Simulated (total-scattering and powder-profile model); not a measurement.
# When intensities mislead: texture in MgTi₂S₄

MgTi₂S₄, monoclinic, space group P2/m (No. 10); a = 5.961 Å, b = 3.456 Å, c = 6.133 Å and β = 91.5° (computed by DFT). The lines were simulated for X-rays of 0.4138 Å, once for crystallites that point in all directions alike and once for a sample with a preferred orientation. Lines that stand closer than their width are drawn as one, and each pattern is scaled to its own strongest.

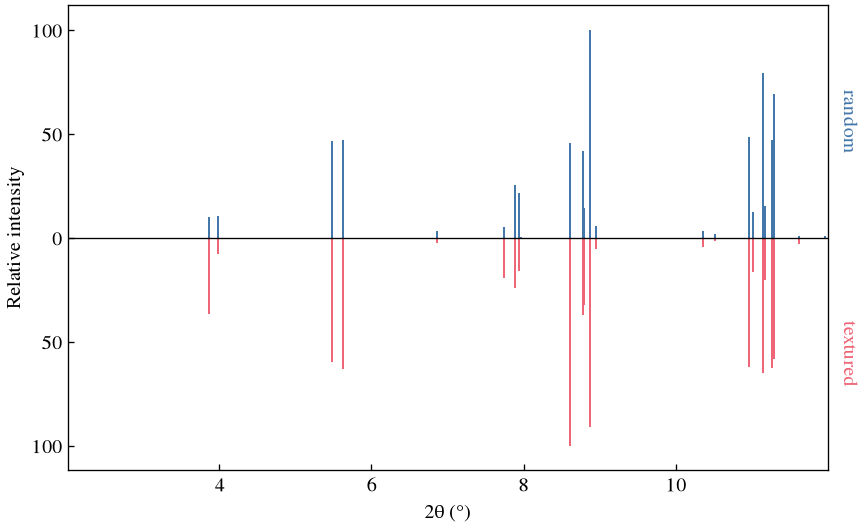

The clearest sign is the peak at 8.6°, (102̄): 46 % of the strongest in the random powder, 100 % in the textured one. The texture follows the March–Dollase function with parameter 0.7, under 1: crystallites lie mostly with (001) planes parallel to the sample's surface, as plates do, and reflections of planes near to them gain. All lines stay in place. Only the intensities mislead, for instance when they are used to find atomic positions or phase fractions. Whether MgTi₂S₄ takes this structure at room conditions isn't tested here.

Measured cost of a run of the study that this comes from (pymatgen, X-ray powder pattern, MgTi2S4): 1.2 s on 1 thread of Arm Neoverse V2, shared host.
